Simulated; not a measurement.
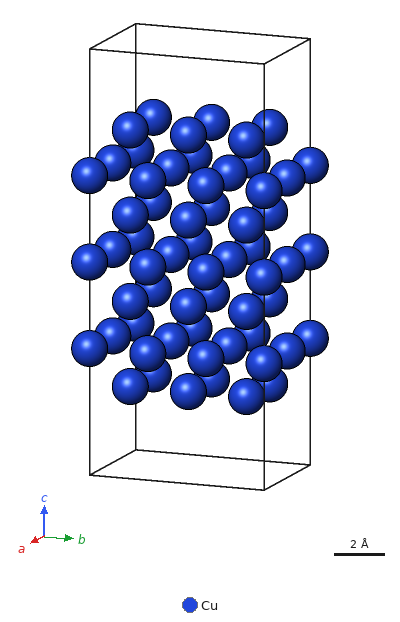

The structure as given in the input (spheres-only view of the 2 × 3 repeat of the cell, with the vacuum cut short, seen slightly off an axis).

Run report: Cu, single-point calculation

Cu (slab, 7 atoms in the cell), computed with DFT, PBEsol, plane waves, PAW, no spin polarisation.

The structure derives from an entry of the Crystallography Open Database.

Input
```yaml
crystal:
  lattice:
    - [2.5196845177, 0.0, 0.0]
    - [0.0, 2.5196845177, 0.0]
    - [0.0, 0.0, 25.6901160533]
  atoms:
    - { symbol: Cu, position: [0.5, 0.5, 0.2940285191] }
    - { symbol: Cu, position: [0.0, 0.0, 0.3611224612] }
    - { symbol: Cu, position: [0.5, 0.5, 0.4306766476] }
    - { symbol: Cu, position: [0.0, 0.0, 0.5000000035] }
    - { symbol: Cu, position: [0.5, 0.5, 0.5693233578] }
    - { symbol: Cu, position: [0.0, 0.0, 0.6388775384] }
    - { symbol: Cu, position: [0.5, 0.5, 0.7059714723] }
basis:
  ecutwfc: 420
kpoints:
  mp_grid: { grid: [11, 11, 1] }
hamiltonian:
  xc: pbesol
scf:
  occupations: { method: gaussian, width: 0.1 }
output:
  forces: true
  eigenvalues: true
efield:
  axis: 3
  dipole_correction: true
  ramp_width: 0.04
```

Hardware: 1 thread of Arm Neoverse V1, 112 GiB of memory available, shared host.

Launch command:
```bash
dft run input.yaml --threads 1 --pin off --max-ram 2560MiB --backend cpu --events-out ev --progress --plain --runs-dir out
```

What the program printed
```
Engine: dft, aarch64-unknown-linux-gnu
Pseudopotentials: kind: paw
Pseudopotential: Cu, paw, valence charge 19, recommended cutoff 420 eV (normal), Cu.paw
Functional definition: PBEsol
  exchange = pbesol_x
  correlation = pbesol_c
Crystal: 7 atoms, lattice volume = 163.102 Å³
Basis set: ecut = 420 eV, 3181 PW (Γ), exchange–correlation on 36×36×360 points (8 copies of the dense FFT grid, shifted against one another)
Bands: 80, of which v1, the nominal top of the filled ones, is band 67 counted from 1 (66 counted from 0)
Symmetry: 8 space group operations
k-points: 21 of 121
Non-local potential: Cu, projectors of the file, l = 0: 3, l = 1: 2, l = 2: 3, l = 3: 1
PAW form: soft (Blöchl's): semilocal exchange-correlation on the pseudo side does not see the compensation charge
PAW frozen core: Cu, regenerated for the run's functional, and the local potential with it (the file was generated under x = pbe(κ = 0.804, μ = 0.2195149727645171), c = pbe(β = 0.06672455060314922))
PAW one-centre angular grid: Cu, 590 points (default); XC on 64 Gauss nodes
Initial density: superposition of atomic densities (neutral atoms: chi_scale 0, normalization atom), corrected by the library's trained network
Initial wavefunctions: pseudopotential atomic-orbital guess
Functional: x = pbesol(κ = 0.804, μ = 0.12345679012345678), c = pbesol(β = 0.046)
SCF iter   1: F=—  HF=-46120.018803 eV  |F-HF|=—  |Δ(HF+E_count)|=         —  Δρ=1.48e-2  dr2=3.01e-1  ethr=1.77e-3  p=0.000 e·Å  D=5.85e-9 V/Å  ΔV_dip=-0.00 eV  dr2_dipole=1.25e-7  V_vac-E_F(+/−)=4.43/4.43 eV  ⟨swp⟩=7.1  Hψ=6842  notcnv=0  defer=38
efield: sawtooth ramp at fractional position 0.9800 (placed from the atoms, in the widest stretch of the axis that holds none; the zero of the levels goes with the place), width 0.0400; the density the first Hamiltonian is built on has a dipole p = 0.000 e·Å; the dipole correction subtracts the counter field D = 5.85e-9 V/Å, which shifts the + side's vacuum level by -0.00 eV against the − side's; the planar-averaged density in the ramp window peaks in size at 4.2e-5 e/Å³
preconditioner: auto → LDOS  [metal: Δε(μ)=0.093 eV  Ē_g=8.912 eV  σ=0.100 eV  W_gap=0.47  n_scr=48 (ndim 8)  ℏωp=25.5 eV  f_vac=0.484  D(μ)=1.85/eV (n_scr^D=10)  β→1.0]
SCF iter   2: F=—  HF=-46120.365669 eV  |F-HF|=—  |Δ(HF+E_count)|=   3.47e-1  Δρ=4.03e-2  dr2=1.43e0  ethr=2.26e-4  p=0.000 e·Å  D=6.91e-6 V/Å  ΔV_dip=-0.00 eV  dr2_dipole=1.10e-7  V_vac-E_F(+/−)=4.77/4.77 eV  ⟨swp⟩=3.0  Hψ=4083  notcnv=0  defer=122  recentre
SCF iter   3: F=—  HF=-46119.980804 eV  |F-HF|=—  |Δ(HF+E_count)|=   3.85e-1  Δρ=4.58e-3  dr2=2.38e-2  ethr=2.26e-4  p=-0.000 e·Å  D=-1.20e-6 V/Å  ΔV_dip=0.00 eV  dr2_dipole=5.44e-8  V_vac-E_F(+/−)=4.66/4.66 eV  ⟨swp⟩=2.7  Hψ=3368  notcnv=0  defer=122
SCF iter   4: F=—  HF=-46119.976216 eV  |F-HF|=—  |Δ(HF+E_count)|=   4.59e-3  Δρ=1.54e-3  dr2=3.12e-3  ethr=1.79e-5  p=-0.000 e·Å  D=-2.77e-6 V/Å  ΔV_dip=0.00 eV  dr2_dipole=1.56e-8  V_vac-E_F(+/−)=4.63/4.63 eV  ⟨swp⟩=2.4  Hψ=2690  notcnv=0  defer=122
SCF iter   5: F=—  HF=-46119.975931 eV  |F-HF|=—  |Δ(HF+E_count)|=   2.85e-4  Δρ=3.96e-4  dr2=1.54e-4  ethr=2.35e-6  p=-0.000 e·Å  D=-2.45e-6 V/Å  ΔV_dip=0.00 eV  dr2_dipole=4.32e-9  V_vac-E_F(+/−)=4.63/4.63 eV  ⟨swp⟩=2.0  Hψ=2260  notcnv=0  defer=122
SCF iter   6: F=—  HF=-46119.975947 eV  |F-HF|=—  |Δ(HF+E_count)|=   1.59e-5  Δρ=2.30e-4  dr2=5.54e-5  ethr=1.16e-7  p=-0.000 e·Å  D=-1.14e-6 V/Å  ΔV_dip=0.00 eV  dr2_dipole=4.18e-10  V_vac-E_F(+/−)=4.63/4.63 eV  ⟨swp⟩=3.2  Hψ=3058  notcnv=0  defer=122
SCF iter   7: F=—  HF=-46119.975981 eV  |F-HF|=—  |Δ(HF+E_count)|=   3.39e-5  Δρ=7.37e-5  dr2=7.52e-6  ethr=4.17e-8  p=-0.000 e·Å  D=-4.81e-7 V/Å  ΔV_dip=0.00 eV  dr2_dipole=2.05e-12  V_vac-E_F(+/−)=4.63/4.63 eV  ⟨swp⟩=2.0  Hψ=2317  notcnv=0  defer=122
SCF iter   8: F=—  HF=-46119.975986 eV  |F-HF|=—  |Δ(HF+E_count)|=   5.05e-6  Δρ=2.09e-5  dr2=5.00e-7  ethr=5.66e-9  p=-0.000 e·Å  D=-1.26e-7 V/Å  ΔV_dip=0.00 eV  dr2_dipole=2.11e-12  V_vac-E_F(+/−)=4.64/4.64 eV  ⟨swp⟩=2.1  Hψ=2186  notcnv=0  defer=122
SCF iter   9: F=—  HF=-46119.975987 eV  |F-HF|=—  |Δ(HF+E_count)|=   1.63e-6  Δρ=1.47e-5  dr2=2.15e-7  ethr=7.52e-11  p=-0.000 e·Å  D=-1.22e-7 V/Å  ΔV_dip=0.00 eV  dr2_dipole=2.27e-12  V_vac-E_F(+/−)=4.64/4.64 eV  ⟨swp⟩=14.3  Hψ=9237  notcnv=0
SCF iter  10: F=-46119.975988 eV  HF=-46119.975988 eV  |F-HF|=4.54e-8  |Δ(HF+E_count)|=   2.72e-7  Δρ=5.88e-6  dr2=4.49e-8  ethr=7.52e-11  p=-0.000 e·Å  D=-1.83e-8 V/Å  ΔV_dip=0.00 eV  dr2_dipole=4.73e-13  V_vac-E_F(+/−)=4.64/4.64 eV  ⟨swp⟩=8.0  Hψ=6972  notcnv=0
SCF 1 converged in 10 iterations: F = -46119.975988 eV  dr2 = 4.49e-8
  greatest PAW one-centre occupation: 1.000 electrons in one spin orbital (limit 2), on the Cu atom at site 6 (counted from 0), in its partial waves of l = 0
```

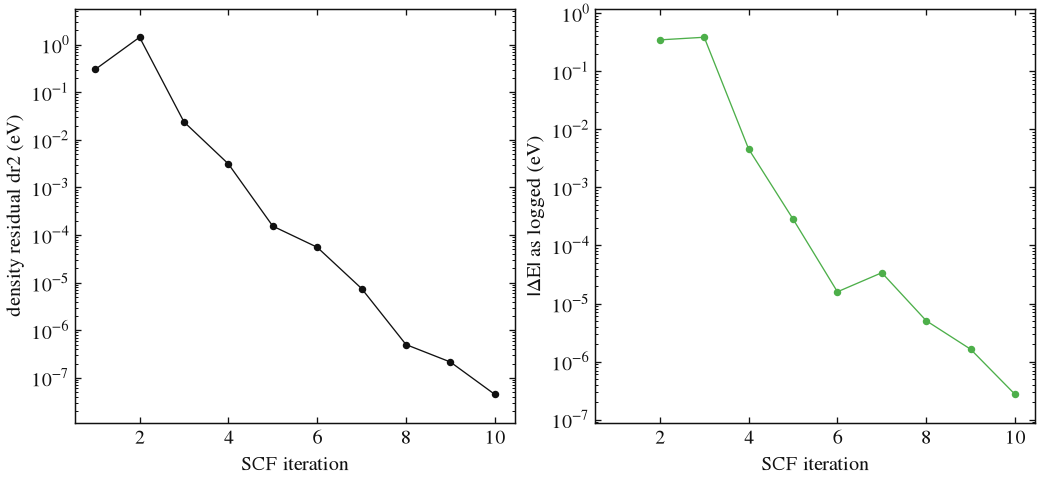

Convergence of the self-consistent field: density residual dr2 and size of the energy change against the SCF iteration. The residual comes down, with one marked jump up, by a factor of about 5, at step 2.

```
SCF converged after 10 iterations
Free energy (F): -46119.975988 eV
Harris-Foulkes:  -46119.975988 eV  (|F-HF|=4.54e-8)
Internal energy: -46119.968333 eV  (E = F + TS)
E sigma→0 (E₀):  -46119.972161 eV
Entropy (-TS):   -0.007654 eV (-1.093 meV/atom)
Fermi energy:    6.168228 eV
Dipole field:    D = 0.000001 V/Å  (p = 0.000001 e·Å, saw-weighted, corrected)
Work function:   Φ+ = 4.6371 eV   Φ− = 4.6371 eV
Levels:          The Fermi level and band energies are counted from a zero that moves with the ramp; work functions are not
--- Per-component energies (eV) ---
  E_band       = -3914.319429
  E_kinetic    = 2103.294340
  E_local      = -320916.682825  (includes V_loc(G=0)·N_el)
  E_nonlocal   = 2745.432950
  E_hartree    = 158056.524867
  E_xc         = -622.477077
  E_vxc        = -806.755262  (∫ρ·V_xc dr)
  E_paw        = -11388.018067  (= ΣΔE_a)
  E_vpaw       = -3152.738018  (= ΣTr[D̂ρ^β])
  E_aug_tail   = 0.001651  (compensation charges beyond the density's cutoff)
  E_efield     = 0.000000  (sawtooth field / dipole correction)
  E_vefield    = -0.000000  (∫n·V_field dr)
  E_ewald      = 123900.512412
  E_core_change = 1.443415  (= ΣΔE_core)
  E_smearing   = -0.007654  (= −TS)
  E_closure    = 0.000000  (closes the sum)
  Σ components = -46119.975988   (vs F -46119.975988, Δ=0.00e0)
--- Forces (eV/Å), atoms counted from 1 ---
  atom   1  Cu    -0.00000000     0.00000000    -0.01934864
  atom   2  Cu    -0.00000000     0.00000000    -0.01146479
  atom   3  Cu    -0.00000000    -0.00000000    -0.00059600
  atom   4  Cu    -0.00000000    -0.00000000    -0.00000014
  atom   5  Cu     0.00000000     0.00000000     0.00059558
  atom   6  Cu     0.00000000     0.00000000     0.01146451
  atom   7  Cu     0.00000000    -0.00000000     0.01934871
  max |Σ_I F_I| component: 7.87e-7 eV/Å
--- Band table (eV; the first three rows and the last of 21) ---
  k-point 0: bands = ["-106.2339", "-106.2148", "-106.2145", "-106.1955", "-106.1940", "-105.7362", "-105.7361", "-63.7910", "-63.7635", "-63.7406", "-63.7298", "-63.7298", "-63.7090", "-63.7090", "-63.7071", "-63.7071", "-63.7030", "-63.6836", "-63.6752", "-63.6752", "-63.6702", "-63.6702", "-63.2460", "-63.2460", "-63.2460", "-63.2460", "-63.2423", "-63.2423", "-3.4300", "-2.7804", "-1.7454", "-0.4286", "0.6565", "1.0781", "1.0966", "1.5466", "1.7347", "2.0119", "2.3929", "2.7282", "2.9907", "3.0450", "3.0620", "3.0620", "3.2519", "3.2519", "3.5016", "3.5370", "3.5370", "3.6220", "3.8152", "3.9177", "3.9235", "3.9235", "3.9308", "3.9961", "4.0219", "4.1358", "4.3083", "4.3083", "4.3131", "4.4401", "4.6189", "4.6189", "4.7036", "4.7036", "4.7078", "4.7091", "4.9961", "6.5467", "7.4095", "10.5807", "10.9521", "11.9257", "13.3761", "14.3309", "16.0938", "16.6103", "19.4130", "19.5269"]
  k-point 1: bands = ["-106.2333", "-106.2142", "-106.2139", "-106.1952", "-106.1938", "-105.7357", "-105.7357", "-63.7890", "-63.7644", "-63.7425", "-63.7334", "-63.7289", "-63.7172", "-63.7139", "-63.7082", "-63.7065", "-63.6987", "-63.6864", "-63.6770", "-63.6752", "-63.6751", "-63.6704", "-63.2512", "-63.2512", "-63.2456", "-63.2456", "-63.2418", "-63.2418", "-3.2247", "-2.5813", "-1.5580", "-0.2615", "0.7951", "1.1867", "1.2165", "1.6035", "1.7852", "2.0515", "2.4155", "2.7316", "2.9398", "3.0912", "3.0917", "3.1100", "3.2281", "3.2551", "3.2815", "3.3891", "3.4985", "3.7531", "3.7548", "3.8032", "3.8750", "3.9074", "3.9672", "3.9930", "4.0329", "4.1450", "4.1881", "4.2475", "4.3479", "4.4453", "4.4468", "4.5170", "4.6279", "4.6316", "4.6929", "4.7298", "5.4808", "6.9444", "7.8744", "10.7753", "11.1560", "12.1103", "13.5681", "14.4661", "16.2657", "16.7716", "17.7796", "18.5333"]
  k-point 2: bands = ["-106.2316", "-106.2126", "-106.2124", "-106.1944", "-106.1932", "-105.7345", "-105.7345", "-63.7838", "-63.7701", "-63.7484", "-63.7401", "-63.7337", "-63.7273", "-63.7263", "-63.7060", "-63.7048", "-63.7003", "-63.6929", "-63.6857", "-63.6817", "-63.6750", "-63.6711", "-63.2654", "-63.2654", "-63.2446", "-63.2446", "-63.2407", "-63.2407", "-2.6229", "-2.0027", "-1.0263", "0.1827", "1.1291", "1.4698", "1.5121", "1.7606", "1.9365", "2.1935", "2.5092", "2.7416", "2.8255", "3.0828", "3.1155", "3.1669", "3.1761", "3.2192", "3.2309", "3.2488", "3.4004", "3.4036", "3.6022", "3.7986", "3.8139", "3.8383", "3.8830", "3.9500", "3.9679", "4.0808", "4.0952", "4.0975", "4.2987", "4.3141", "4.4402", "4.5535", "4.5918", "4.7001", "4.7068", "4.9804", "6.2765", "7.8352", "8.9527", "11.3552", "11.7679", "12.6549", "14.1405", "14.5258", "14.9820", "15.3381", "16.4543", "16.8109"]
  k-point 20: bands = ["-106.2209", "-106.2017", "-106.2017", "-106.1862", "-106.1862", "-105.7250", "-105.7250", "-63.7970", "-63.7968", "-63.7745", "-63.7741", "-63.7699", "-63.7688", "-63.7418", "-63.7309", "-63.7291", "-63.7269", "-63.7219", "-63.7201", "-63.7178", "-63.7168", "-63.7168", "-63.3056", "-63.3056", "-63.3056", "-63.3056", "-63.2331", "-63.2331", "1.0754", "1.1598", "1.3344", "1.4901", "1.5861", "1.5882", "1.6382", "1.7996", "1.8087", "2.1045", "2.1312", "2.1688", "2.2029", "2.6756", "2.7008", "3.3175", "3.3475", "3.9766", "3.9800", "4.0091", "4.0433", "4.2585", "4.3002", "4.4432", "4.4786", "4.5194", "4.5440", "4.5572", "4.5682", "4.5998", "4.6142", "4.6314", "4.6397", "5.0149", "5.0239", "7.3798", "8.2401", "8.4362", "9.3195", "9.7969", "10.7912", "11.3864", "12.5745", "13.0570", "13.6682", "13.9616", "14.4546", "14.4989", "14.5610", "14.7920", "14.8783", "15.4331"]
```

Summary

```json
{"quantity": "outcome", "value": "converged"}
{"quantity": "electrons treated", "value": "133"}
{"quantity": "free energy", "value": "−46119.9760 eV"}
{"quantity": "Fermi energy", "value": "6.168 eV"}
{"quantity": "gap on the k-point mesh", "value": "none (metallic)"}
{"quantity": "largest force (length of the vector)", "value": "0.019 eV/Å"}
{"quantity": "wall time", "value": "51 s"}
{"quantity": "peak memory", "value": "0.46 GiB"}
```

Remarks

Settings chosen away from the usual ones: kpoints.mp_grid.grid set to [11, 11, 1] (from [14, 14, 1]). These settings are looser than, or depart from, a standard set-up, so the numbers are not reference values for this system.
